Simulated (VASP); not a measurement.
# LiO: molecular dynamics, part 2 of 3

Wanted: temperature, pressure and structure of LiO along a short trajectory. The start is a cell from a database of measured crystal structures.

VASP 6.6.1; PBEsol; plane waves and PAW (O, Li).

So far. Step 2 (Relax the host): The run ended after 6 ionic steps, 0.113 eV below its first step, once forces and stress met EDIFFG = -0.02.

### Step 3. Molecular dynamics

System of this step: LiO. Symmetry: P6_3/mmc, No. 194, hexagonal system. The conventional cell has a = 3.131 Å, b = 3.131 Å, c = 7.582 Å, α = 90.00°, β = 90.00°, γ = 120.00°. Nearest to O lie 1 O at 1.53 Å and 6 Li at 1.96 to 2.13 Å. Nearest to Li lie 6 O at 2.13 Å. Nearest to Li lie 6 O at 1.96 Å. Farther neighbours and most contacts between anions are not listed.

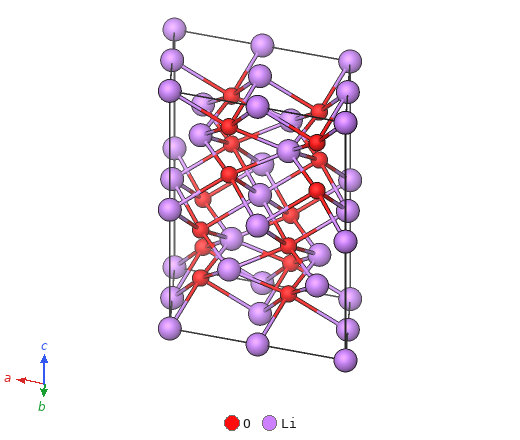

The cell of this step (oxygen red, lithium purple). Bonds to atoms that aren't drawn are left out. Some periodic images of atoms are drawn too.

Few k-points, a looser threshold and, at fixed cell, a modest cutoff make many steps affordable, at some cost in the accuracy of forces and more in that of pressure. The electronic smearing is set to the highest ionic temperature of the stage, and to no less than 300 K.

INCAR reads:

```
SYSTEM = LiO
PREC = Normal
ENCUT = 340
EDIFF = 1E-04
NELM = 120
ISMEAR = -1
SIGMA = 0.1034
LREAL = Auto
ALGO = VeryFast
GGA = PS
LWAVE = .FALSE.
LCHARG = .FALSE.
NCORE = 4
IBRION = 0
NSW = 250
POTIM = 1
TEBEG = 1200
TEEND = 1200
ISYM = 0
ISIF = 2
NELMIN = 4
MAXMIX = 40
NBLOCK = 1
RANDOM_SEED = 68431 0 0
NWRITE = 1
MDALGO = 4
NHC_NCHAINS = 3
NHC_PERIOD = 40
```

POSCAR reads:

```
LiO
1.0
    6.2619266290      0.0000000000      0.0000000000
   -3.1309633144      5.4229875374      0.0000000000
    0.0000000000      0.0000000000      7.5824850025
O Li
16 16
Direct
    0.3333333334      0.1666666666      0.1490877942
    0.3333333334      0.6666666666      0.1490877942
    0.8333333334      0.1666666666      0.1490877942
    0.8333333334      0.6666666666      0.1490877942
    0.1666666666      0.3333333334      0.6490877942
    0.1666666666      0.8333333334      0.6490877942
    0.6666666667      0.3333333334      0.6490877942
    0.6666666667      0.8333333334      0.6490877942
    0.3333333334      0.1666666666      0.3509122058
    0.3333333334      0.6666666666      0.3509122058
    0.8333333334      0.1666666666      0.3509122058
    0.8333333334      0.6666666666      0.3509122058
    0.1666666666      0.3333333334      0.8509122058
    0.1666666666      0.8333333334      0.8509122058
    0.6666666667      0.3333333334      0.8509122058
    0.6666666667      0.8333333334      0.8509122058
    0.0000000000      0.0000000000      0.5000000000
    0.0000000000      0.5000000000      0.5000000000
    0.5000000000      0.0000000000      0.5000000000
    0.5000000000      0.5000000000      0.5000000000
    0.0000000000      0.0000000000      0.0000000000
    0.0000000000      0.5000000000      0.0000000000
    0.5000000000      0.0000000000      0.0000000000
    0.5000000000      0.5000000000      0.0000000000
    0.3333333334      0.1666666666      0.7500000000
    0.3333333334      0.6666666666      0.7500000000
    0.8333333334      0.1666666666      0.7500000000
    0.8333333334      0.6666666666      0.7500000000
    0.1666666666      0.3333333334      0.2500000000
    0.1666666666      0.8333333334      0.2500000000
    0.6666666667      0.3333333334      0.2500000000
    0.6666666667      0.8333333334      0.2500000000
```

KPOINTS reads:

```
Automatic mesh
0
Gamma
1 1 1
0 0 0
```

The projector-augmented-wave data sets are O and Li (PBE family, release 64).

Command:

```
mpirun -np 4 vasp_gam
```

What it wrote:

```text
[banner, memory and clock lines left out]
running    4 mpi-ranks, on    1 nodes
 distrk:  each k-point on    4 cores,    1 groups
 distr:  one band on    4 cores,    1 groups

 POSCAR found type information on POSCAR O Li
 POSCAR found :  2 types and      32 ions
 [... a notice as in an earlier step ...]

 LDA part: xc-table for (Slater+PW92), standard interpolation
 POSCAR, INCAR and KPOINTS ok, starting setup
 FFT: planning ... GRIDC
 FFT: planning ... GRID_SOFT
 FFT: planning ... GRID
 WAVECAR not read
 prediction of wavefunctions initialized - no I/O
 entering main loop
       N       E                     dE             d eps       ncg     rms          rms(c)
RMM:   1     0.178422011748E+04    0.17842E+04   -0.37134E+04    73   0.917E+02
RMM:   2     0.596887707450E+03   -0.11873E+04   -0.12664E+04    73   0.291E+02
RMM:   3     0.163198691703E+03   -0.43369E+03   -0.52327E+03    73   0.192E+02
RMM:   4    -0.296014316155E+02   -0.19280E+03   -0.19659E+03    73   0.136E+02
RMM:   5    -0.113792557898E+03   -0.84191E+02   -0.69106E+02    73   0.747E+01
RMM:   6    -0.151027036485E+03   -0.37234E+02   -0.27167E+02    73   0.448E+01
RMM:   7    -0.162902180826E+03   -0.11875E+02   -0.78011E+01    73   0.232E+01
RMM:   8    -0.166412029217E+03   -0.35098E+01   -0.30349E+01    73   0.127E+01
RMM:   9    -0.167622134603E+03   -0.12101E+01   -0.11250E+01   147   0.664E+00
RMM:  10    -0.167929321770E+03   -0.30719E+00   -0.28611E+00   149   0.288E+00
RMM:  11    -0.167999204562E+03   -0.69883E-01   -0.58168E-01   149   0.137E+00
RMM:  12    -0.168013654217E+03   -0.14450E-01   -0.12179E-01   146   0.545E-01    0.211E+01
RMM:  13    -0.161132940512E+03    0.68807E+01   -0.15212E+01   221   0.117E+01    0.104E+01
RMM:  14    -0.160094398778E+03    0.10385E+01   -0.11561E+00   165   0.370E+00    0.415E+00
RMM:  15    -0.160051245037E+03    0.43154E-01   -0.23668E-01   146   0.223E+00    0.548E-01
RMM:  16    -0.160056114558E+03   -0.48695E-02   -0.24128E-02   146   0.686E-01    0.137E-01
RMM:  17    -0.160056575785E+03   -0.46123E-03   -0.18332E-03   146   0.169E-01    0.579E-02
RMM:  18    -0.160056826565E+03   -0.25078E-03   -0.91932E-04   142   0.104E-01    0.358E-02
RMM:  19    -0.160056818124E+03    0.84409E-05   -0.98792E-05    92   0.354E-02
      1 T=  1199. E= -.15525370E+03 F= -.16005682E+03 E0= -.16005667E+03  EK= 0.48031E+01 SP= -.17E-04 SK= 0.16E-04
 bond charge predicted
       N       E                     dE             d eps       ncg     rms          rms(c)
RMM:   1    -0.159964805185E+03    0.92021E-01   -0.15223E+01   146   0.153E+01    0.864E-01
RMM:   2    -0.160006550961E+03   -0.41746E-01   -0.55814E-01   146   0.348E+00    0.486E-01
RMM:   3    -0.160012958266E+03   -0.64073E-02   -0.74430E-02   146   0.919E-01    0.293E-01
RMM:   4    -0.160012959918E+03   -0.16524E-05   -0.14710E-02   147   0.388E-01    0.787E-02
RMM:   5    -0.160013326544E+03   -0.36663E-03   -0.49960E-03   150   0.177E-01    0.582E-02
RMM:   6    -0.160013303689E+03    0.22855E-04   -0.81336E-04   120   0.751E-02
      2 T=  1188. E= -.15525362E+03 F= -.16001330E+03 E0= -.16001311E+03  EK= 0.47597E+01 SP= -.16E-03 SK= 0.15E-03
[... from here on, the cycles between the ionic steps are left out ...]
      5 T=  1071. E= -.15525182E+03 F= -.15954276E+03 E0= -.15954169E+03  EK= 0.42919E+01 SP= -.24E-02 SK= 0.14E-02
      9 T=   799. E= -.15524774E+03 F= -.15844265E+03 E0= -.15843039E+03  EK= 0.32053E+01 SP= -.18E-01 SK= 0.79E-02
     13 T=   532. E= -.15524411E+03 F= -.15734366E+03 E0= -.15731236E+03  EK= 0.21339E+01 SP= -.69E-01 SK= 0.34E-01
     17 T=   379. E= -.15524245E+03 F= -.15669430E+03 E0= -.15665663E+03  EK= 0.15225E+01 SP= -.18E+00 SK= 0.10E+00
     21 T=   365. E= -.15524115E+03 F= -.15658912E+03 E0= -.15655971E+03  EK= 0.14695E+01 SP= -.35E+00 SK= 0.23E+00
     25 T=   432. E= -.15523788E+03 F= -.15678044E+03 E0= -.15676927E+03  EK= 0.17422E+01 SP= -.59E+00 SK= 0.39E+00
     29 T=   525. E= -.15523359E+03 F= -.15703928E+03 E0= -.15703850E+03  EK= 0.21200E+01 SP= -.88E+00 SK= 0.57E+00
     33 T=   610. E= -.15523225E+03 F= -.15723717E+03 E0= -.15723706E+03  EK= 0.24654E+01 SP= -.12E+01 SK= 0.72E+00
     37 T=   616. E= -.15523294E+03 F= -.15710813E+03 E0= -.15710798E+03  EK= 0.24874E+01 SP= -.14E+01 SK= 0.83E+00
     41 T=   578. E= -.15523392E+03 F= -.15682193E+03 E0= -.15682081E+03  EK= 0.23299E+01 SP= -.17E+01 SK= 0.93E+00
     45 T=   578. E= -.15523662E+03 F= -.15671174E+03 E0= -.15670737E+03  EK= 0.23278E+01 SP= -.19E+01 SK= 0.10E+01
     49 T=   570. E= -.15523665E+03 F= -.15658148E+03 E0= -.15657536E+03  EK= 0.22979E+01 SP= -.20E+01 SK= 0.11E+01
     53 T=   584. E= -.15523560E+03 F= -.15653836E+03 E0= -.15653399E+03  EK= 0.23521E+01 SP= -.21E+01 SK= 0.11E+01
     57 T=   654. E= -.15523439E+03 F= -.15671559E+03 E0= -.15671235E+03  EK= 0.26343E+01 SP= -.23E+01 SK= 0.11E+01
     61 T=   743. E= -.15523318E+03 F= -.15695307E+03 E0= -.15694415E+03  EK= 0.29937E+01 SP= -.24E+01 SK= 0.12E+01
     65 T=   785. E= -.15523200E+03 F= -.15698725E+03 E0= -.15696868E+03  EK= 0.31644E+01 SP= -.26E+01 SK= 0.12E+01
     69 T=   766. E= -.15523008E+03 F= -.15676787E+03 E0= -.15674711E+03  EK= 0.30870E+01 SP= -.28E+01 SK= 0.12E+01
     73 T=   782. E= -.15522774E+03 F= -.15668635E+03 E0= -.15667782E+03  EK= 0.31509E+01 SP= -.29E+01 SK= 0.12E+01
     77 T=   891. E= -.15522717E+03 F= -.15696721E+03 E0= -.15696667E+03  EK= 0.35928E+01 SP= -.31E+01 SK= 0.12E+01
     81 T=   979. E= -.15522588E+03 F= -.15713935E+03 E0= -.15713912E+03  EK= 0.39474E+01 SP= -.33E+01 SK= 0.12E+01
     85 T=  1002. E= -.15522407E+03 F= -.15704235E+03 E0= -.15704144E+03  EK= 0.40379E+01 SP= -.34E+01 SK= 0.12E+01
     89 T=  1026. E= -.15522585E+03 F= -.15695706E+03 E0= -.15695486E+03  EK= 0.41346E+01 SP= -.36E+01 SK= 0.12E+01
     93 T=   987. E= -.15522676E+03 F= -.15662245E+03 E0= -.15662086E+03  EK= 0.39772E+01 SP= -.38E+01 SK= 0.12E+01
     97 T=   934. E= -.15522433E+03 F= -.15624080E+03 E0= -.15624017E+03  EK= 0.37635E+01 SP= -.39E+01 SK= 0.12E+01
    101 T=   997. E= -.15522685E+03 F= -.15632698E+03 E0= -.15632599E+03  EK= 0.40155E+01 SP= -.41E+01 SK= 0.12E+01
    105 T=   994. E= -.15522670E+03 F= -.15614049E+03 E0= -.15613839E+03  EK= 0.40044E+01 SP= -.42E+01 SK= 0.11E+01
    109 T=   910. E= -.15522394E+03 F= -.15563277E+03 E0= -.15563086E+03  EK= 0.36645E+01 SP= -.44E+01 SK= 0.11E+01
    113 T=   939. E= -.15522331E+03 F= -.15558926E+03 E0= -.15558872E+03  EK= 0.37834E+01 SP= -.46E+01 SK= 0.11E+01
    117 T=  1072. E= -.15522348E+03 F= -.15594620E+03 E0= -.15594596E+03  EK= 0.43200E+01 SP= -.47E+01 SK= 0.11E+01
    121 T=  1153. E= -.15522240E+03 F= -.15607533E+03 E0= -.15607412E+03  EK= 0.46437E+01 SP= -.49E+01 SK= 0.11E+01
    125 T=  1184. E= -.15522152E+03 F= -.15601031E+03 E0= -.15599818E+03  EK= 0.47689E+01 SP= -.50E+01 SK= 0.10E+01
    129 T=  1231. E= -.15522412E+03 F= -.15601587E+03 E0= -.15598743E+03  EK= 0.49536E+01 SP= -.52E+01 SK= 0.99E+00
    133 T=  1214. E= -.15522580E+03 F= -.15577757E+03 E0= -.15574795E+03  EK= 0.48839E+01 SP= -.53E+01 SK= 0.94E+00
    137 T=  1129. E= -.15522587E+03 F= -.15528302E+03 E0= -.15526985E+03  EK= 0.45411E+01 SP= -.54E+01 SK= 0.90E+00
    141 T=  1064. E= -.15522776E+03 F= -.15488686E+03 E0= -.15488457E+03  EK= 0.42820E+01 SP= -.55E+01 SK= 0.87E+00
    145 T=   993. E= -.15522955E+03 F= -.15446676E+03 E0= -.15446157E+03  EK= 0.39941E+01 SP= -.56E+01 SK= 0.84E+00
    149 T=   895. E= -.15522545E+03 F= -.15394061E+03 E0= -.15393301E+03  EK= 0.36014E+01 SP= -.57E+01 SK= 0.84E+00
    153 T=   988. E= -.15522437E+03 F= -.15417885E+03 E0= -.15417639E+03  EK= 0.39791E+01 SP= -.59E+01 SK= 0.84E+00
    157 T=  1195. E= -.15522381E+03 F= -.15483882E+03 E0= -.15483858E+03  EK= 0.48103E+01 SP= -.60E+01 SK= 0.81E+00
    161 T=  1328. E= -.15522053E+03 F= -.15518460E+03 E0= -.15518406E+03  EK= 0.53460E+01 SP= -.61E+01 SK= 0.76E+00
    165 T=  1447. E= -.15522422E+03 F= -.15548178E+03 E0= -.15547849E+03  EK= 0.58217E+01 SP= -.63E+01 SK= 0.70E+00
    169 T=  1457. E= -.15522744E+03 F= -.15535857E+03 E0= -.15533094E+03  EK= 0.58542E+01 SP= -.64E+01 SK= 0.63E+00
    173 T=  1358. E= -.15522918E+03 F= -.15483601E+03 E0= -.15476312E+03  EK= 0.54539E+01 SP= -.64E+01 SK= 0.57E+00
    177 T=  1253. E= -.15523054E+03 F= -.15431982E+03 E0= -.15420033E+03  EK= 0.50333E+01 SP= -.65E+01 SK= 0.53E+00
    181 T=  1192. E= -.15523261E+03 F= -.15399176E+03 E0= -.15383126E+03  EK= 0.47873E+01 SP= -.65E+01 SK= 0.49E+00
    185 T=  1117. E= -.15523372E+03 F= -.15361257E+03 E0= -.15342025E+03  EK= 0.44864E+01 SP= -.66E+01 SK= 0.47E+00
    189 T=  1014. E= -.15523114E+03 F= -.15311698E+03 E0= -.15290901E+03  EK= 0.40718E+01 SP= -.66E+01 SK= 0.45E+00
    193 T=  1028. E= -.15522847E+03 F= -.15308746E+03 E0= -.15287658E+03  EK= 0.41305E+01 SP= -.67E+01 SK= 0.43E+00
    197 T=  1209. E= -.15522960E+03 F= -.15370988E+03 E0= -.15350133E+03  EK= 0.48577E+01 SP= -.68E+01 SK= 0.41E+00
    201 T=  1362. E= -.15523037E+03 F= -.15420298E+03 E0= -.15400100E+03  EK= 0.54720E+01 SP= -.69E+01 SK= 0.38E+00
    205 T=  1401. E= -.15523097E+03 F= -.15424145E+03 E0= -.15404682E+03  EK= 0.56260E+01 SP= -.70E+01 SK= 0.34E+00
    209 T=  1399. E= -.15523229E+03 F= -.15413471E+03 E0= -.15393788E+03  EK= 0.56159E+01 SP= -.70E+01 SK= 0.30E+00
    213 T=  1434. E= -.15523394E+03 F= -.15419382E+03 E0= -.15399210E+03  EK= 0.57530E+01 SP= -.71E+01 SK= 0.26E+00
    217 T=  1531. E= -.15523942E+03 F= -.15452827E+03 E0= -.15432799E+03  EK= 0.61419E+01 SP= -.71E+01 SK= 0.23E+00
    221 T=  1559. E= -.15524643E+03 F= -.15461261E+03 E0= -.15441986E+03  EK= 0.62490E+01 SP= -.71E+01 SK= 0.21E+00
    225 T=  1438. E= -.15524578E+03 F= -.15412840E+03 E0= -.15394045E+03  EK= 0.57599E+01 SP= -.71E+01 SK= 0.19E+00
    229 T=  1347. E= -.15524917E+03 F= -.15379202E+03 E0= -.15360561E+03  EK= 0.53921E+01 SP= -.70E+01 SK= 0.18E+00
    233 T=  1255. E= -.15524982E+03 F= -.15346561E+03 E0= -.15327529E+03  EK= 0.50250E+01 SP= -.70E+01 SK= 0.16E+00
    237 T=  1157. E= -.15524704E+03 F= -.15310999E+03 E0= -.15291513E+03  EK= 0.46296E+01 SP= -.69E+01 SK= 0.15E+00
    241 T=  1153. E= -.15524679E+03 F= -.15313575E+03 E0= -.15293152E+03  EK= 0.46163E+01 SP= -.69E+01 SK= 0.14E+00
    245 T=  1230. E= -.15524929E+03 F= -.15348543E+03 E0= -.15327041E+03  EK= 0.49243E+01 SP= -.68E+01 SK= 0.12E+00
    249 T=  1286. E= -.15525060E+03 F= -.15375566E+03 E0= -.15353401E+03  EK= 0.51477E+01 SP= -.68E+01 SK= 0.12E+00
Information: wavefunction orthogonal band   71  0.8923
 bond charge predicted
 prediction of wavefunctions
       N       E                     dE             d eps       ncg     rms          rms(c)
RMM:   1    -0.153787476317E+03   -0.31826E-01   -0.73400E-02   150   0.551E-01    0.499E-02
RMM:   2    -0.153788291224E+03   -0.81491E-03   -0.83614E-03   148   0.249E-01    0.323E-02
RMM:   3    -0.153788420641E+03   -0.12942E-03   -0.14903E-03   132   0.850E-02    0.210E-02
RMM:   4    -0.153788437106E+03   -0.16465E-04   -0.21149E-04    95   0.330E-02
    250 T=  1291. E= -.15525088E+03 F= -.15378844E+03 E0= -.15356698E+03  EK= 0.51672E+01 SP= -.67E+01 SK= 0.11E+00
 bond charge predicted
 prediction of wavefunctions
 wavefunctions rotated
```

It took 82 s on 4 MPI ranks of AMD EPYC 9R45, shared host; peak memory 0.38 GiB; 5.4 min of CPU time.

OUTCAR, selected parts (step 3):

```text
 Found      1 irreducible k-points:

   k-points           NKPTS =      1   k-points in BZ     NKDIM =      1   number of bands    NBANDS=     73

   dimension x,y,z NGX =    28 NGY =   28 NGZ =   36
   dimension x,y,z NGXF=    56 NGYF=   56 NGZF=   72

   ENCUT  =  340.0 eV  24.99 Ry    5.00 a.u.   9.41  9.41 11.40*2*pi/ulx,y,z

   NELECT =     112.0000    total number of electrons

 E-fermi :   2.3279

 k-point     1 :       0.0000    0.0000    0.0000
  band No.  band energies     occupation
    ...
     53       1.8960      1.96978
     54       2.0625      1.85731
     55       2.1289      1.74533
     56       2.2527      1.34851
     57       2.3042      1.11401
     58       3.4358      0.00004
     59       4.7955      0.00000
     60       5.0862      0.00000
     61       5.9343      0.00000
     62       6.4139      0.00000
    ...

  Total      -21.9979936    -17.7719186    -23.9591007      2.4267144      1.6638003      0.0472719
  in kB     -136.8785871   -110.5825895   -149.0812256     15.0997973     10.3527000      0.2941408
  external PRESSURE =    -132.1808007 kB  Pullay stress =       0.0000000 kB

  energy-cutoff  :      340.00
  volume of cell :      257.49
      direct lattice vectors                 reciprocal lattice vectors
     6.261926629  0.000000000  0.000000000     0.159695260  0.092200101  0.000000000
    -3.130963314  5.422987537  0.000000000     0.000000000  0.184400202  0.000000000
     0.000000000  0.000000000  7.582485003     0.000000000  0.000000000  0.131882885

 POSITION                                       TOTAL-FORCE (eV/Angst)
 -----------------------------------------------------------------------------------
      1.82651      0.81750      1.14971        -0.911894      0.903405     -0.504385
     -0.02223      3.57667      1.23251        -0.033313      0.236478      1.688181
      4.65685      0.84486      1.05674         0.316113     -0.049420      1.843072
      3.36903      3.62575      0.89778        -1.333142      0.049245      1.747398
     -0.09997      2.02266      5.20618         0.223772     -0.926189      1.238148
     -1.51095      5.12509      5.14790        -0.011516     -1.360022      0.247333
      3.56801      1.99014      5.15416        -0.647147     -0.169715     -1.331720
      1.73137      4.40078      4.57764        -0.171171     -0.056111     -0.442366
      1.37526      1.05350      2.54071        -0.019582      0.327885      0.035277
     -0.46665      3.78289      2.93822         0.901353     -1.548714     -1.935744
      4.76798      0.95630      2.61133         0.134778     -1.476109     -1.295864
      3.22710      3.49365      2.43301        -1.097882     -0.204270     -0.621534
     -0.24373      1.65903      6.64945         1.235835      0.989152     -1.635079
     -1.75759      4.42262      6.41918         0.132891      1.020607     -0.724273
      3.32092      1.79168      6.52402         0.581337      0.590363      0.945650
      1.35267      4.47412      6.87335        -0.105509     -1.180364      0.354150
      3.07442      5.05786      3.58544         0.641309      1.062116      0.273982
      4.68767      2.48611      3.52475         0.130042      0.583770      1.062455
      0.59392      4.96930      3.40528        -0.278835      1.990760      0.530739
      1.65364      2.99166      3.49276        -0.605241     -1.201850      0.129571
      5.98564      0.01885      7.35363         0.371838     -0.963236      0.532940
     -1.60729      2.83788      7.54190         0.275447     -0.872009     -0.449401
     -0.35630      4.94492      0.01935         0.668619      0.658236      0.152965
      1.53171      2.53404      7.57945         0.145086      0.753446      0.434308
      1.81683      1.24279      6.02312        -1.800551     -0.827412     -1.608194
      0.17568      3.75225      5.61701        -0.299625      0.673258     -0.408752
      4.66073      0.48685      5.60914        -0.017759      0.402705      0.098371
      2.89545      3.66204      5.60164         0.749630      0.079374      0.956801
     -0.14333      1.87562      1.61330         0.245955     -0.871996      0.658368
     -1.71144      4.62066      1.94851         0.503346      0.270371     -0.258386
      3.15100      1.62550      2.13192        -0.195170      0.006807     -0.852400
      1.66333      4.20937      1.47878         0.259306      1.093764     -0.871368
 -----------------------------------------------------------------------------------
    total drift:                               -0.011681     -0.015672     -0.009757

  FREE ENERGIE OF THE ION-ELECTRON SYSTEM (eV)
  ---------------------------------------------------
  free  energy   TOTEN  =      -153.7884371060 eV

  energy  without entropy=     -153.3455135190  energy(sigma->0) =     -153.56697531

[... 3 further parts left out ...]
```

[end of part 2 of 3]

[Lines on the potential files, build, host, timing and source positions are cut from VASP's logs without a mark.]

[Logs are printed without paths, hosts, clocks, repeated set-up lines and the standing remarks that a program may print on its own settings, such as how far it seeks lower states.]

[Hosts, paths, dates, database ids (printed as entryN), source tags and the programs' standing remarks are cut or masked in the printed files.]

[Runs that stopped without an error message from VASP are left out.]
